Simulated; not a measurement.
**Run report: Sn16O31 (charge +2), single-point calculation (part 1 of 3)**

System: Sn16O31 (defect cell, 47 atoms in the cell, total charge +2).
Method: DFT PBE, scalar-relativistic, plane waves, PAW, spin-polarised.

The structure derives from a Materials Project entry.

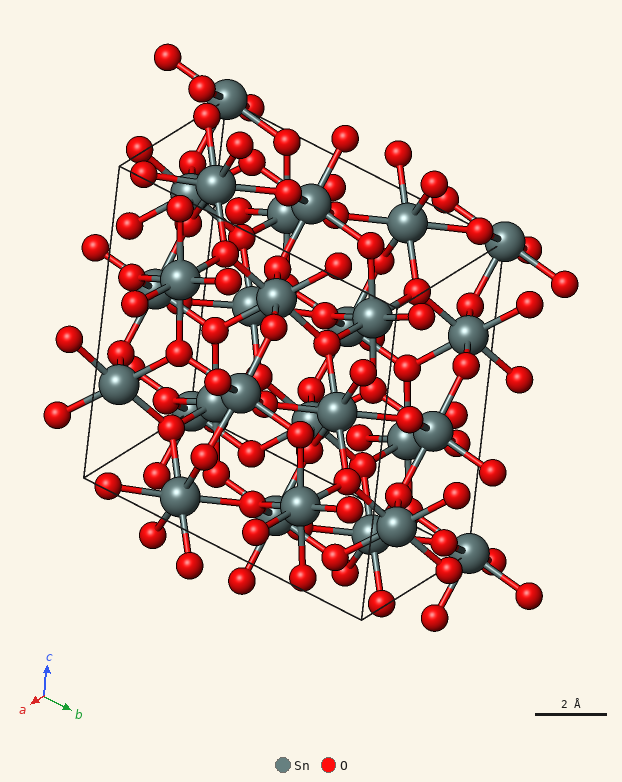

Fig. 1: The structure as given in the input (ball-and-stick view of the cell of the calculation, seen slightly off an axis; bonded neighbours outside the cell are drawn too). An atom can appear more than once, as a periodic image.

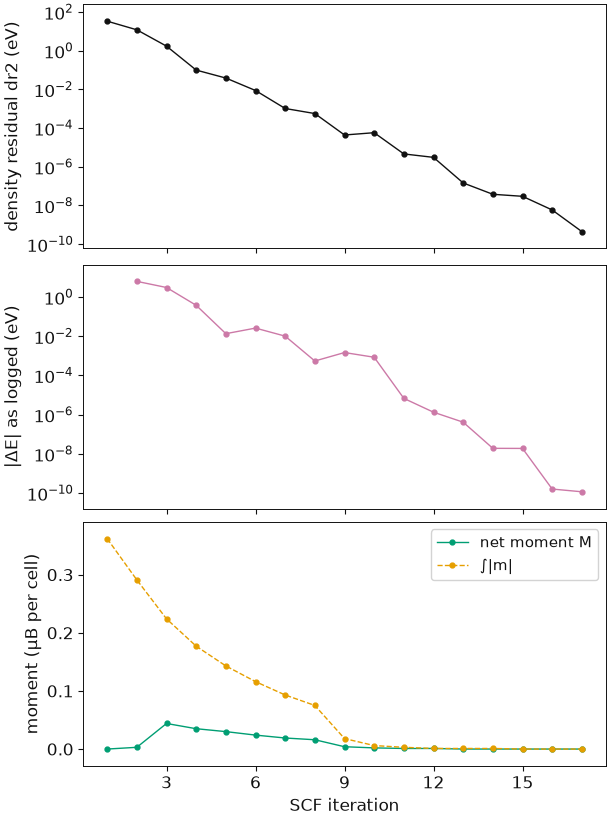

Fig. 2: Convergence of the self-consistent field: density residual dr2, size of the energy change and magnetic moment against the SCF iteration. The residual falls almost steadily, with no more than small rises. The net moment stays at 0.0 μB per cell, and ∫|m| falls to zero.

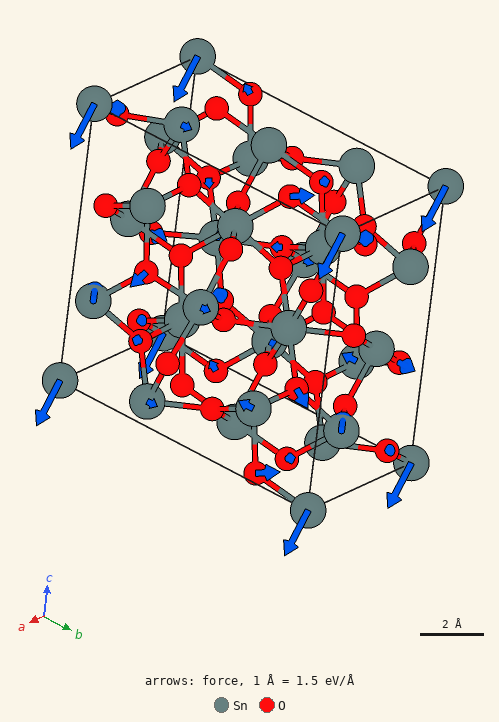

Fig. 3: Forces on the atoms as blue arrows (ball-and-stick view of the cell of the calculation, seen slightly off an axis); the smallest are left out. The largest act on Sn13 (2.55 eV/Å); Sn7 (2.44 eV/Å); Sn9 (2.41 eV/Å); O41 (1.25 eV/Å), among others. Atoms are counted from 1 in the order of the input and aren't labelled in the picture. The geometry is not a stationary point of this energy.

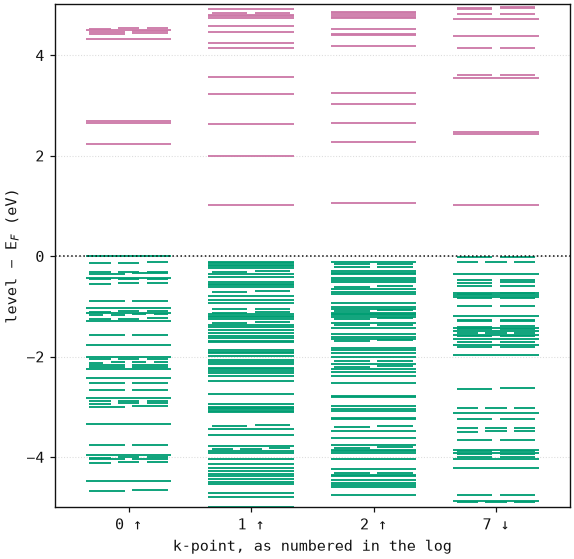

Fig. 4: Kohn–Sham levels near the Fermi level (dotted) at the few k-points that the log prints; levels within 0.02 eV of each other stand side by side. Among these points the highest filled and lowest empty levels are 1.01 eV apart; the gap on the full mesh, 0.03 eV, has an edge at a point that isn't printed.

The input and output of the run follow.

The input:
```yaml
crystal:
  lattice:
    - [-5.175256, 5.175256, 5.175256]
    - [5.175256, -5.175256, 5.175256]
    - [5.175256, 5.175256, -5.175256]
  atoms:
    - { symbol: Sn, position: [0.5003823745, 0.2522869094, 0.2516319803] }
    - { symbol: Sn, position: [9.67277e-05, 0.7480275114, 0.2505240938] }
    - { symbol: Sn, position: [-0.0011696255, 0.2512582144, 0.7494577869] }
    - { symbol: Sn, position: [0.5007722452, 0.7519054777, 0.7496859211] }
    - { symbol: Sn, position: [0.7491499887, 0.2505635788, 6.90385e-05] }
    - { symbol: Sn, position: [0.2512418991, 0.7490950178, -4.48288e-05] }
    - { symbol: Sn, position: [0.2474805021, 0.251604347, 0.5044836167], spin: 0.2 }
    - { symbol: Sn, position: [0.751564757, 0.7520976628, 0.5010639643] }
    - { symbol: Sn, position: [0.7453437957, -0.0025445439, 0.2440908887], spin: 0.2 }
    - { symbol: Sn, position: [0.2501921608, 0.5009238912, 0.249584082] }
    - { symbol: Sn, position: [0.2499652014, -0.0005880534, 0.7527715833] }
    - { symbol: Sn, position: [0.7496688489, 0.5015732298, 0.7511153776] }
    - { symbol: Sn, position: [0.0069312223, 0.0053713964, 0.005005784], spin: 0.2 }
    - { symbol: Sn, position: [0.4983540774, 0.4978106864, -0.0009448578] }
    - { symbol: Sn, position: [0.4993116107, 0.0010068974, 0.4997057693] }
    - { symbol: Sn, position: [0.0006612411, 0.5014469199, 0.5009596627] }
    - { symbol: O, position: [0.5014998317, 0.588795213, 0.2508929303] }
    - { symbol: O, position: [0.4987799371, 0.0874930692, 0.7492246726] }
    - { symbol: O, position: [-0.0003556517, 0.5876554244, 0.7509006451] }
    - { symbol: O, position: [0.0886560742, 0.2527407907, -0.0016577636] }
    - { symbol: O, position: [0.5851117402, 0.7454223106, -0.0032810116] }
    - { symbol: O, position: [0.5910951829, 0.2509619083, 0.5001764215] }
    - { symbol: O, position: [0.0886015226, 0.7496940608, 0.4999253133] }
    - { symbol: O, position: [0.2540864081, -0.0010605057, 0.088488396] }
    - { symbol: O, position: [0.7504454075, 0.5002589019, 0.0903140167] }
    - { symbol: O, position: [0.7502759631, 0.0013914978, 0.5909288151] }
    - { symbol: O, position: [0.2519450959, 0.504218669, 0.5909974357] }
    - { symbol: O, position: [0.6591656951, 0.1632728061, 0.1614729697] }
    - { symbol: O, position: [0.1603127316, 0.6605711908, 0.1612300503] }
    - { symbol: O, position: [0.1616558028, 0.1607344407, 0.6660382464] }
    - { symbol: O, position: [0.6585474367, 0.6598111963, 0.6591408274] }
    - { symbol: O, position: [0.3261190866, 0.3289012219, 0.3299330451], spin: 0.2 }
    - { symbol: O, position: [0.8446145968, 0.8447338992, 0.3405560616], spin: 0.2 }
    - { symbol: O, position: [0.8373280154, 0.3393986431, 0.8387593248] }
    - { symbol: O, position: [0.3392785695, 0.8388486439, 0.8389804268] }
    - { symbol: O, position: [0.2457418343, 9.51289e-05, 0.4063610283], spin: 0.2 }
    - { symbol: O, position: [0.7509822576, 0.5017005644, 0.4128777586] }
    - { symbol: O, position: [0.7527532946, 0.0025438069, 0.9226002657], spin: 0.2 }
    - { symbol: O, position: [0.2496582859, 0.5000113832, 0.9111628872] }
    - { symbol: O, position: [0.4113579212, 0.2506236692, 0.0012616344] }
    - { symbol: O, position: [0.9102503591, 0.7536743526, 0.0044373634], spin: 0.2 }
    - { symbol: O, position: [0.9205225992, 0.248931441, 0.4963250819], spin: 0.2 }
    - { symbol: O, position: [0.4110194906, 0.7509146841, 0.4990852206] }
    - { symbol: O, position: [-0.0001066256, 0.4016606468, 0.2504244884] }
    - { symbol: O, position: [0.5010083048, 0.9097162937, 0.2505391085] }
    - { symbol: O, position: [0.4988489256, 0.4086011526, 0.7491560437] }
    - { symbol: O, position: [-0.0002710245, 0.910050346, 0.7527077094] }
magnetization:
  spin_polarized: true
total_charge: 2
basis:
  ecutwfc: 420
  fft_grid_basis: typed
kpoints:
  mp_grid: { grid: [2, 2, 2] }
hamiltonian:
  xc: pbe
  pseudopotentials: { kind: paw }
scf:
  occupations: { method: gaussian, width: 0.05 }
output:
  forces: true
  stress: false
  eigenvalues: true
  bader: true
  write_density: true
  volumetric_format: npy
  populations: true
```

Command:
```bash
dft run input.yaml --threads 4 --pin off --max-ram 10240MiB --backend cpu --events-out ev --progress --plain --runs-dir out
```

The program's output:
```
Engine: dft, aarch64-unknown-linux-gnu
Pseudopotentials: kind: paw
Pseudopotential: Sn, paw, valence charge 14, recommended cutoff 420 eV (normal), Sn.paw
Pseudopotential: O, paw, valence charge 6, recommended cutoff 420 eV (normal), O.paw
Functional definition: PBE
  parameter kappa = 0.804
  parameter beta = 0.06672455060314922
  exchange = pbe_x(kappa = kappa, mu = beta*pi^2/3)
  correlation = pbe_c(beta = beta)
Crystal: 47 atoms, lattice volume = 554.441 Å³
Basis set: ecut = 420 eV, 10833 PW (Γ), exchange–correlation on 120×120×120 points (8 copies of the dense FFT grid, shifted against one another)
Bands: 252, of which v1, the nominal top of the filled ones, is band 204 counted from 1 (203 counted from 0)
Symmetry: 1 space group operations
Space group: P1 (ITA 1), of the structure as read, at distance tolerance 8.2e-5 Å
Magnetic group: BNS 1.1 (UNI 1), of the structure as read, at distance tolerance 8.2e-5 Å
k-points: 8
Non-local potential: Sn, projectors of the file, l = 0: 2, l = 1: 2, l = 2: 2, l = 3: 2
Non-local potential: O, projectors of the file, l = 0: 2, l = 1: 2, l = 2: 1
PAW form: soft (Blöchl's): semilocal exchange-correlation on the pseudo side does not see the compensation charge
PAW one-centre angular grid: Sn, 590 points (default); XC on 64 Gauss nodes
PAW one-centre angular grid: O, 110 points (default); XC on 64 Gauss nodes
Initial density: superposition of atomic densities (chi_scale 0.1, normalization cell, long waves kept (reshape's long-wave potential 0.18 eV rms))
Starting moments: Σ|m| = 1.8 μB on 9 of 47 sites
Initial wavefunctions: pseudopotential atomic-orbital guess
Functional: x = pbe(κ = 0.804, μ = 0.2195149727645171), c = pbe(β = 0.06672455060314922)
```

Time and hardware: the run behind this (47 atoms in its input) needed 2.7 min of wall time on 4 threads of Arm Neoverse V2, with a peak memory of 3.6 GiB. The host was shared, and the program was a development build.
